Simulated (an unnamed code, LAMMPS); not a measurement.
# Glassy B2O3 (330 atoms): support functions against a reference

Aim: test how closely localised support functions follow the reference on glassy B2O3 (330 atoms), and at what cost. A setting counts as converged where the r.m.s. difference of forces stays under 1 % of the r.m.s. force.

Calculated with the unnamed code; Kohn-Sham DFT, LDA, PAW (set soft_2), plane waves.

**What experiment says.** In-situ synchrotron X-ray diffraction of B2O3 glass under compression gave the average B-O distance from the total correlation function, which stays virtually unchanged from ambient pressure up to 5 GPa (“Nature of Structural Transformations in the B2O3 Glass under High   Pressure”, 2008, arxiv:0805.1828): nearest B–O distance 1.35 Å.

**1. Set-up**

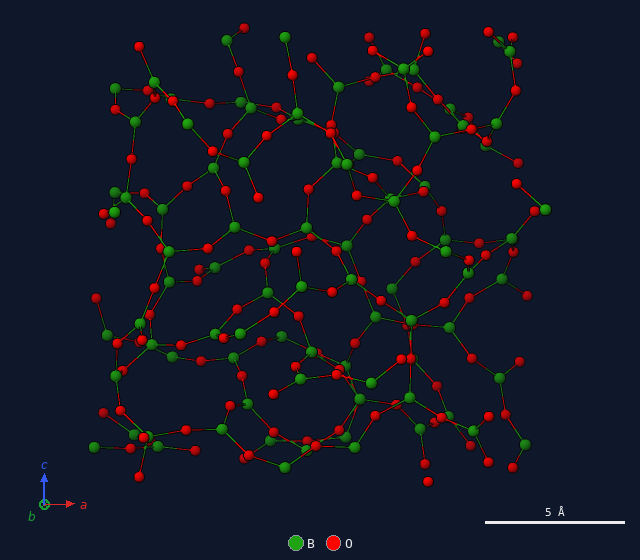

The cell as given, in part (boron green, oxygen red). Drawn is a slice 10 Å thick, seen along the normal of the ac plane. Bonds to atoms that aren't drawn are left out.

The cell holds 330 atoms: 132 B and 198 O. Its edges and angles: a = 15.608 Å, b = 15.608 Å, c = 15.608 Å, α = 90.0°, β = 90.0°, γ = 90.0°. 330 atoms (132 B, 198 O) placed at random at 1.93 g/cm³, melted at 3000 K for 20 ps at fixed volume with the Buckingham and Coulomb pair potential of Guillot and Sator (Geochim. Cosmochim. Acta 71, 1249 (2007)) with the boron terms of Wang et al. (J. Non-Cryst. Solids 498, 294 (2018)). Quenched from 3000 K to 300 K at 100 K/ps and fixed volume, held 10 ps at zero pressure.

Before any run, some limits are plain. The quench rate of 100 K/ps is orders of magnitude faster than experiment, which tends to freeze in extra defects. The starting topology of bonds comes from the classical model, and needn't be the one that DFT or experiment would give. Sampling is at Γ alone, for a cell whose shortest periodic width is 16 Å.

**2. How the cell was made**

A classical potential makes the cell, at a small fraction of what the same run would cost in DFT.

This step: classical MD, Buckingham and Coulomb pair potential of Guillot and Sator (Geochim. Cosmochim. Acta 71, 1249 (2007)) with the boron terms of Wang et al. (J. Non-Cryst. Solids 498, 294 (2018)) (LAMMPS 22 Jul 2025 - Update 4).

The input, in.lmp:

```
# melt-quench of B132O198
units metal
atom_style charge
boundary p p p
region box block 0 15.8010 0 15.8010 0 15.8010
create_box 2 box
mass 1 10.8100   # B
mass 2 15.9990   # O
create_atoms 1 random 132 655784 NULL overlap 1.5 maxtry 2000
create_atoms 2 random 198 655791 NULL overlap 1.5 maxtry 2000
pair_style buck/coul/long 9.0
pair_coeff * * 0.0 1.0 0.0
pair_coeff 1 2 206941.81 0.124 35.0018   # B-O
pair_coeff 2 2 9022.79 0.265 85.0921   # O-O
pair_coeff 1 1 484.40 0.35 0.0   # B-B
set type 1 charge 1.4175
set type 2 charge -0.945
kspace_style pppm 1.0e-4
neigh_modify delay 0 every 1 check yes
thermo_style custom step time temp pe press density
thermo_modify norm yes
timestep 0.001
thermo 100
min_style cg
minimize 1e-4 1e-4 200 2000
reset_timestep 0
velocity all create 3000 655785 mom yes dist gaussian
fix lim all nve/limit 0.05
fix lan all langevin 3000 3000 0.1 655786 zero yes
thermo 500
run 1000 post no
unfix lim
unfix lan
thermo 3333
fix md all nvt temp 3000 3000 0.1
run 20000 post no
unfix md
thermo 2700
fix md all nvt temp 3000 300 0.1
run 27000 post no
unfix md
thermo 3333
fix md all npt temp 300 300 0.1 iso 0 0 1
run 10000 post no
unfix md
write_dump all custom glass.dump id type xs ys zs modify sort id
```

On the command line:

```sh
$ lmp -in in.lmp -log none -nocite
```

The program printed:

```text
LAMMPS (22 Jul 2025 - Update 4)
Created orthogonal box = (0 0 0) to (15.801 15.801 15.801)
Created 132 atoms
Created 198 atoms
PPPM initialization ...
  G vector (1/distance) = 0.33740608
  grid = 15 15 15
  estimated relative force accuracy = 3.6062435e-05
   Step          Time           Temp          PotEng         Press         Density
         0   0              0              1.9798042      1363502.2      1.9339916
       100   0.1            0             -11.531057     -20854.347      1.9339916
       131   0.131          0             -11.614758     -25834.174      1.9339916
Minimization stats:
  Stopping criterion = energy tolerance
  Energy initial, next-to-last, final =
      1.97980420858749  -11.6137382053267  -11.6147575733305
  Force two-norm initial, final = 814.27857 7.6730612
  Iterations, force evaluations = 131 211
   Step          Time           Temp          PotEng         Press         Density
         0   0              3000          -11.614758      8707.8015      1.9339916
       500   0.5            2999.2384     -11.375401      12233.743      1.9339916
      1000   1              2783.3705     -11.412368      13592.098      1.9339916
   Step          Time           Temp          PotEng         Press         Density
      1000   1              2783.3705     -11.412368      13592.098      1.9339916
      3333   3.333          3110.9805     -11.427528      28216.446      1.9339916
      6666   6.666          3017.1304     -11.459106      23471.932      1.9339916
      9999   9.999          3156.4068     -11.482685      1826.1979      1.9339916
     13332   13.332         2791.9143     -11.406868     -15556.505      1.9339916
     16665   16.665         2755.3323     -11.435115     -22991.641      1.9339916
[... 2 lines left out ...]
   Step          Time           Temp          PotEng         Press         Density
[... 12 lines left out ...]
   Step          Time           Temp          PotEng         Press         Density
[... 1 line left out ...]
     49995   49.995         300.4225      -11.857396      7531.8078      2.0325482
     53328   53.328         325.09644     -11.856008      460.33121      2.0029066
     56661   56.661         311.612       -11.85597      -3562.5112      2.0029083
     58000   58             280.83085     -11.858553      7139.6965      2.0067043
```

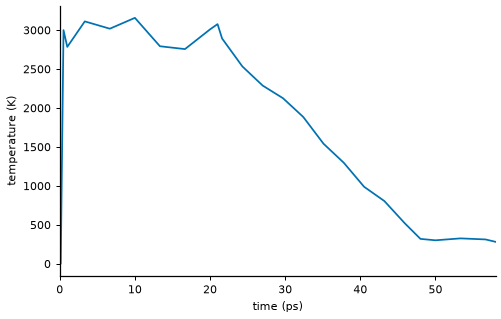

Temperature against time.

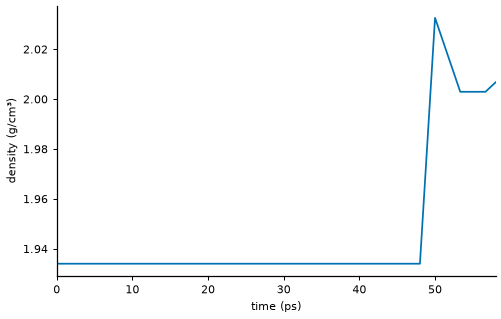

Density, plotted against time.

**3. Plane-wave single point**

The first run fixes the reference, at a cutoff of 420 eV.

The input, input.yaml:

```yaml
crystal:
  lattice:
    - [15.6078, 0.0, 0.0]
    - [0.0, 15.6078, 0.0]
    - [0.0, 0.0, 15.6078]
  atoms:
    - { symbol: B, position: [0.77778, 0.2491, 0.51448] }
    - { symbol: B, position: [0.3457, 0.54024, 0.82528] }
    - { symbol: B, position: [0.96613, 0.96212, 0.53017] }
    - { symbol: B, position: [0.00563, 0.20093, 0.61478] }
    - { symbol: B, position: [0.97156, 0.80079, 0.49449] }
    - { symbol: B, position: [0.16158, 0.87864, 0.63552] }
    - { symbol: B, position: [0.5759, 0.6858, 0.04644] }
    - { symbol: B, position: [0.7551, 0.62335, 0.63346] }
    - { symbol: B, position: [0.93592, 0.64931, 0.41479] }
    - { symbol: B, position: [0.26647, 0.36097, 0.09501] }
    - { symbol: B, position: [0.70093, 0.9532, 0.13843] }
    - { symbol: B, position: [0.7965, 0.1315, 0.96668] }
    - { symbol: B, position: [0.98308, 0.12096, 0.46833] }
    - { symbol: B, position: [0.19115, 0.86767, 0.4591] }
    - { symbol: B, position: [0.96247, 0.15335, 0.91206] }
    - { symbol: B, position: [0.02386, 0.70575, 0.2847] }
    - { symbol: B, position: [0.68988, 0.77674, 0.38277] }
    - { symbol: B, position: [0.71935, 0.48263, 0.91656] }
    - { symbol: B, position: [0.38123, 0.49009, 0.40008] }
    - { symbol: B, position: [0.66586, 0.49948, 0.61625] }
    - { symbol: B, position: [0.35283, 0.91308, 0.34501] }
    - { symbol: B, position: [0.35517, 0.15668, 0.15572] }
    - { symbol: B, position: [0.93499, 0.37828, 0.96745] }
    - { symbol: B, position: [0.10739, 0.33634, 0.9042] }
    - { symbol: B, position: [0.40384, 0.72669, 0.03572] }
    - { symbol: B, position: [0.95687, 0.85314, 0.13512] }
    - { symbol: B, position: [0.70754, 0.3916, 0.34266] }
    - { symbol: B, position: [0.2962, 0.37156, 0.5635] }
    - { symbol: B, position: [0.17515, 0.19721, 0.81916] }
    - { symbol: B, position: [0.02272, 0.40632, 0.21634] }
    - { symbol: B, position: [0.81583, 0.70949, 0.09067] }
    - { symbol: B, position: [0.70194, 0.36467, 0.16541] }
    [... 292 atom lines left out ...]
    - { symbol: O, position: [0.29914, 0.10861, 0.55275] }
    - { symbol: O, position: [0.79723, 0.67374, 0.57177] }
    - { symbol: O, position: [0.12257, 0.70286, 0.0404] }
    - { symbol: O, position: [0.78434, 0.09018, 0.2913] }
    - { symbol: O, position: [0.4954, 0.00953, 0.27079] }
    - { symbol: O, position: [0.63072, 0.48891, 0.90011] }
kpoints:
  mp_grid: { grid: [1, 1, 1] }
hamiltonian:
  xc: lda
scf:
  occupations: { method: fermi_dirac, width: 0.025 }
output:
  forces: true
  stress: true
  populations: true
  dos:
    method: { smearing: { sigma: 0.08 } }
    de: 0.1
    projected: { site_lists: { B: [B], O: [O] } }
  eigenvalues: true
  write_density: true
  write_potential: true
  volumetric_format: npy
```

On the command line:

```sh
$ dft run input.yaml --threads 8 --pin off --max-ram 15872MiB --backend cpu --events-out ev --progress --plain --runs-dir out
```

The program printed:

```text
Engine: dft, x86_64-unknown-linux-gnu
Pseudopotentials: kind: paw
Pseudopotential: B, paw, valence charge 3, recommended cutoff 420 eV (normal), B.paw
Pseudopotential: O, paw, valence charge 6, recommended cutoff 420 eV (normal), O.paw
[... 3 lines on functional and potentials left out ...]
Crystal: 330 atoms, lattice volume = 3802.113 Å³
Basis set: ecut = 420 eV, 74269 PW (Γ)
Bands: 1122, of which v1, the nominal top of the filled ones, is band 792 counted from 1 (791 counted from 0)
Symmetry: 1 space group operations
Space group: P1 (ITA 1), of the structure as read, at distance tolerance 1.6e-4 Å
k-points: 1
[... 7 lines on functional and potentials left out ...]
Initial density: superposition of atomic densities (neutral atoms: chi_scale 0, normalization atom), corrected by the library's trained network
Initial wavefunctions: pseudopotential atomic-orbital guess
Functional: x = slater, c = lda
SCF iter   1: F=—  HF=-129942.745070 eV  |F-HF|=—  |Δ(HF+E_count)|=         —  Δρ=1.45e-2  dr2=7.56e0  ethr=1.77e-3  ⟨swp⟩=6.0  Hψ=4891  notcnv=0  defer=209
preconditioner: auto → Resta (q_TF=auto, 2.358 Å⁻¹)  ε∞=3.2  [insulator: Δε(μ)=2.834 eV  Ē_g=16.233 eV  σ=0.025 eV  W_gap=1.00  n_scr=846 (ndim 8)  ℏωp=24.0 eV  f_vac=0.175  D(μ)=0.00/eV (n_scr^D=0)  ε∞_Penn≈3.2]
SCF iter   2: F=—  HF=-129940.682966 eV  |F-HF|=—  |Δ(HF+E_count)|=    2.06e0  Δρ=4.31e-3  dr2=4.57e-1  ethr=4.77e-4  ⟨swp⟩=2.0  Hψ=1890  notcnv=0  defer=323
SCF iter   3: F=—  HF=-129940.565953 eV  |F-HF|=—  |Δ(HF+E_count)|=   1.17e-1  Δρ=1.98e-3  dr2=1.67e-1  ethr=2.89e-5  ⟨swp⟩=4.0  Hψ=1407  notcnv=0  defer=323
SCF iter   4: F=—  HF=-129940.514270 eV  |F-HF|=—  |Δ(HF+E_count)|=   5.17e-2  Δρ=5.41e-4  dr2=1.05e-2  ethr=1.05e-5  ⟨swp⟩=6.0  Hψ=1409  notcnv=0  defer=323
SCF iter   5: F=—  HF=-129940.513011 eV  |F-HF|=—  |Δ(HF+E_count)|=   1.26e-3  Δρ=2.50e-4  dr2=2.18e-3  ethr=6.61e-7  ⟨swp⟩=2.0  Hψ=2083  notcnv=0  defer=323
SCF iter   6: F=—  HF=-129940.513030 eV  |F-HF|=—  |Δ(HF+E_count)|=   1.95e-5  Δρ=6.45e-5  dr2=2.00e-4  ethr=1.38e-7  ⟨swp⟩=2.0  Hψ=1394  notcnv=0  defer=323
SCF iter   7: F=—  HF=-129940.513121 eV  |F-HF|=—  |Δ(HF+E_count)|=   9.04e-5  Δρ=3.31e-5  dr2=3.86e-5  ethr=1.26e-8  ⟨swp⟩=2.0  Hψ=1588  notcnv=0  defer=323
SCF iter   8: F=—  HF=-129940.520471 eV  |F-HF|=—  |Δ(HF+E_count)|=   7.35e-3  Δρ=8.82e-6  dr2=3.56e-6  ethr=2.44e-9  ⟨swp⟩=2.0  Hψ=1588  notcnv=0  defer=323
SCF iter   9: F=—  HF=-129940.520474 eV  |F-HF|=—  |Δ(HF+E_count)|=   2.69e-6  Δρ=3.66e-6  dr2=5.37e-7  ethr=2.25e-10  ⟨swp⟩=2.0  Hψ=1588  notcnv=0  defer=323
SCF iter  10: F=—  HF=-129940.520474 eV  |F-HF|=—  |Δ(HF+E_count)|=   2.25e-7  Δρ=1.96e-6  dr2=1.38e-7  ethr=6.31e-12  ⟨swp⟩=22.0  Hψ=10766  notcnv=0
SCF iter  11: F=-129940.520474 eV  HF=-129940.520474 eV  |F-HF|=1.26e-8  |Δ(HF+E_count)|=   3.14e-8  Δρ=4.43e-7  dr2=1.23e-8  ethr=6.31e-12  ⟨swp⟩=8.0  Hψ=6017  notcnv=0
SCF 1 converged in 11 iterations: F = -129940.520474 eV  dr2 = 1.23e-8
  greatest PAW one-centre occupation: 0.857 electrons in one spin orbital (limit 2), on the O atom at site 310 (counted from 0), in its partial waves of l = 0
SCF converged after 11 iterations
Free energy (F): -129940.520474 eV
Harris-Foulkes:  -129940.520474 eV  (|F-HF|=1.26e-8)
Internal energy: -129940.520474 eV  (E = F + TS)
E sigma→0 (E₀):  -129940.520474 eV
Fermi energy:    3.547139 eV
--- Per-component energies (eV) ---
  E_band       = -10390.162399
  E_kinetic    = 40729.295228
  E_local      = -114497.903246  (includes V_loc(G=0)·N_el)
  E_nonlocal   = 11507.328391
  E_hartree    = 41390.074366
  E_xc         = -18194.452283
  E_vxc        = -22992.141138  (∫ρ·V_xc dr)
  E_paw        = -38903.261798  (= ΣΔE_a)
  E_vpaw       = -7917.417225  (= ΣTr[D̂ρ^β])
  E_aug_tail   = 0.517406  (compensation charges beyond the density's cutoff)
  E_ewald      = -51997.359119
  E_core_change = 25.240580  (= ΣΔE_core)
  E_smearing   = -0.000000  (= −TS)
  E_closure    = 0.000000  (closes the sum)
  Σ components = -129940.520474   (vs F -129940.520474, Δ=0.00e0)
--- Forces (eV/Å), atoms counted from 1 ---
  atom   1  B      0.57057651     0.20413218     0.21672620
  atom   2  B     -0.97564219     1.96439882     0.32974967
  atom   3  B     -0.62398632     0.17746678    -1.22723759
  atom   4  B      0.46927251    -3.85913788     0.80111711
  atom   5  B     -0.50643559     0.39683016     2.64941707
  atom   6  B      1.14289320     1.46861414     0.20384541
  atom   7  B     -0.63377246     1.66320788    -0.22177705
  atom   8  B     -2.50344456     1.12873393    -1.29442029
  atom   9  B     -0.36235111    -1.68990320    -1.86363549
  atom  10  B     -2.37637758     0.10065526    -0.77594593
  atom  11  B      1.35951281     1.22115118     0.01223921
  atom  12  B      0.84081437     0.36118293    -2.60163527
  atom  13  B      1.17277210    -1.10175489     0.23649424
  atom  14  B     -0.48269164    -0.82093871     0.91462061
[...]
atom 329  O     -0.15635666    -0.13201993    -0.38153493
  atom 330  O     -0.36326315    -0.44942283    -0.13842796
  max |Σ_I F_I| component: 2.58e-4 eV/Å
--- Stress (GPa, compression-positive) ---
      -16.310328       0.553991       1.760355
        0.553991     -13.957550      -0.585190
        1.760355      -0.585190     -16.554447
  P = ⅓ Tr σ = -15.6074 GPa (-156.074 kbar)
--- Band table (eV) ---
  k-point 0: bands = ["-21.9083", "-19.4601", "-19.3255", "-19.2414", [... 1106 levels ...], "13.1831", "13.2041", "13.2192", "13.2275", "13.2457", "13.2579", "13.2795", "13.2869", "13.2972", "13.3156", "13.3268", "13.3379"]
--- Löwdin populations: 330 sites ---
  site symbol       q [e]
     0      B      2.3235
     1      B      2.3348
     2      B      2.3717
[...]
329      O      6.3647
  spilling = 0.008771 (of n_electrons = 1584.000000)
```

It took 50 s on 8 threads of AMD EPYC 9R45, shared host; peak memory 8.2 GiB.

The run gave:

| Property | Result |
| --- | --- |
| free energy | -129940.5205 eV |
| free energy per atom | -393.7592 eV/atom |
| SCF cycles | 11 |
| pressure | -15.61 GPa |
| r.m.s. force component | 0.8823 eV/Å |
| longest force | 4.362 eV/Å |
| Fermi energy | 3.547 eV |
| gap (highest filled to lowest empty level) | 2.024 eV |
| spilling of the projection | 0.008771 |

Neighbours are counted within 1.82 Å (O-B).

Length of the force by element and coordination:

```csv
element,coordination,atoms,mean length of the force (eV/Å),spread,least,most
B,all,132,1.88,0.791,0.277,4.36
B,3,131,1.88,0.793,0.277,4.36
B,4,1,1.51,0,1.51,1.51
O,all,198,0.972,0.411,0.0732,2.31
O,2,197,0.976,0.409,0.0732,2.31
O,3,1,0.311,0,0.311,0.311
```

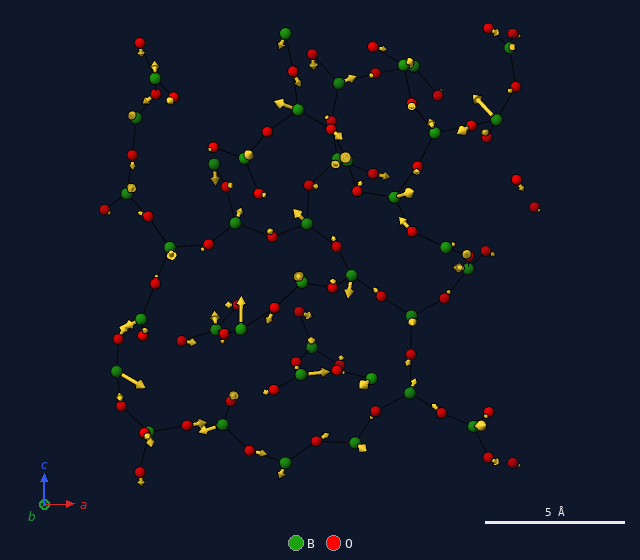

Forces as arrows; the longest in the cell is 4.36 eV/Å. Drawn is a slice 4 Å thick, seen along the normal of the ac plane. Bonds to atoms that aren't drawn are left out.

Löwdin charges by element and coordination (they lack the spilled electrons, 0.042 e an atom on average):

```csv
element,coordination,atoms,mean charge (e),spread,least,most
B,all,132,0.644,0.016,0.594,0.687
B,3,131,0.644,0.0155,0.612,0.687
B,4,1,0.594,0,0.594,0.594
O,all,198,-0.359,0.0185,-0.415,-0.257
O,2,197,-0.360,0.0171,-0.415,-0.31
O,3,1,-0.257,0,-0.257,-0.257
```

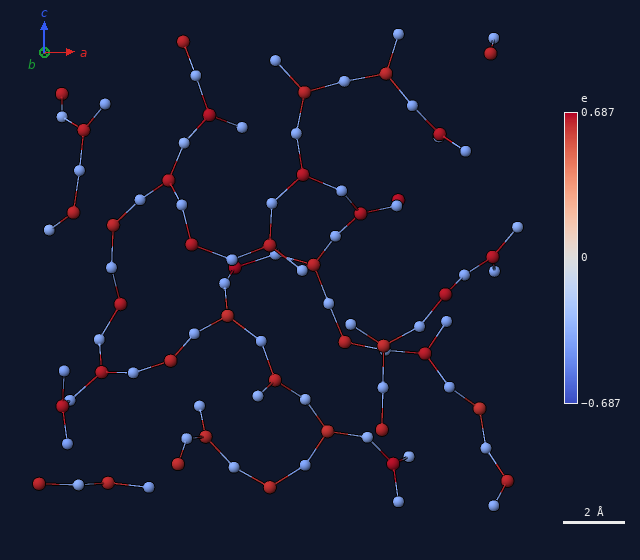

Atoms coloured by Löwdin charge. Drawn is a slice 4 Å thick, seen along the normal of the ac plane.

Density of states as counts of states in windows of 1 eV (from the Fermi level), total and the larger projections:

```csv
from (eV),to (eV),total,O p,B p
-14,-13,4.0,2.8,0.4
-13,-12,29.3,21.1,1.5
-12,-11,79.4,56.3,7.1
-11,-10,92.7,64.0,16.7
-10,-9,146.5,99.1,40.7
-9,-8,44.9,30.6,13.0
-8,-7,50.0,33.2,15.1
-7,-6,98.7,71.4,23.5
-6,-5,142.8,115.7,21.1
-5,-4,203.1,184.9,11.6
-4,-3,200.6,192.0,4.7
-3,-2,86.7,83.8,1.6
-2,-1,8.6,8.2,0.2
-1,0,0.9,0.9,0.0
0,1,0.8,0.1,0.5
1,2,6.7,1.1,4.8
2,3,51.5,7.7,36.5
3,4,76.1,13.3,49.2
4,5,95.8,18.2,54.2
```

The curve was stored every 0.10 eV, coarse against its broadening of 0.08 eV, so these counts are rough.

Between -26 and -14 eV lie 396 more states.

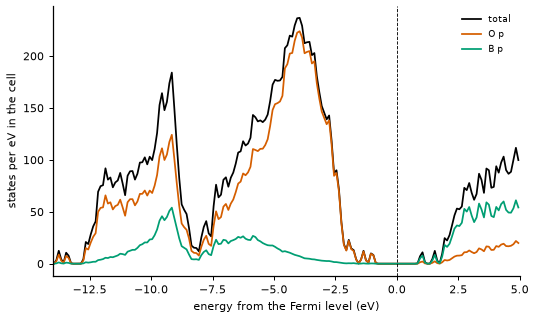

Total and projected density of states, with the broadening of the input.

The levels nearest the highest filled one (over half full), pooled over k-points and spins:

```csv
level less the highest filled one (eV),occupation
-1.11,2
-0.950,2
-0.901,2
-0.737,2
-0.348,2
0,2
2.02,0
2.55,0
2.92,0
2.98,0
3.08,0
3.16,0
```

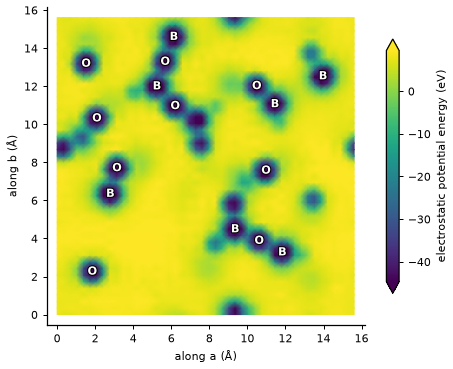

Electrostatic potential energy in the ab plane at fractional z = 0.222, with atoms of B and O within 0.2 Å of it. With pseudopotentials it is smooth inside the atoms' cores, unlike the true potential. The map starts off the cell's origin, so that atoms lie inside it.

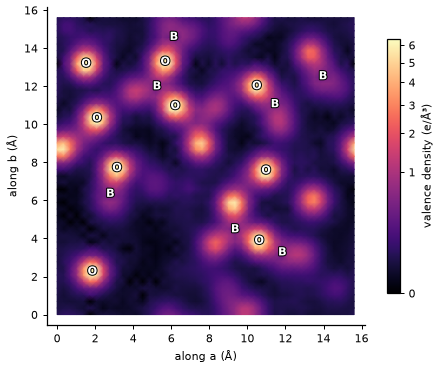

Valence density in the ab plane at fractional z = 0.222, with atoms of B and O within 0.2 Å of it. It is the smooth field of the valence electrons, not physical close to the nuclei. The map starts off the cell's origin, so that atoms lie inside it. The colour scale is stretched toward low values.

Mean Löwdin charges: B +0.64, O -0.36 e (they miss 0.88 % of the electrons, so they add up to more than the cell's charge). The largest share in the top eV of filled states is O p (96 % of the projected weight), and in the lowest eV of empty states B p (73 % of the projected weight).

(Part 1 of 2 ends here.)

[Logs are printed without paths, hosts, clocks, repeated set-up lines and the standing remarks that a program may print on its own settings, such as how far it seeks lower states.]

[Hosts, paths, dates, database ids (printed as entryN), source tags and the programs' standing remarks are cut or masked in the printed files.]
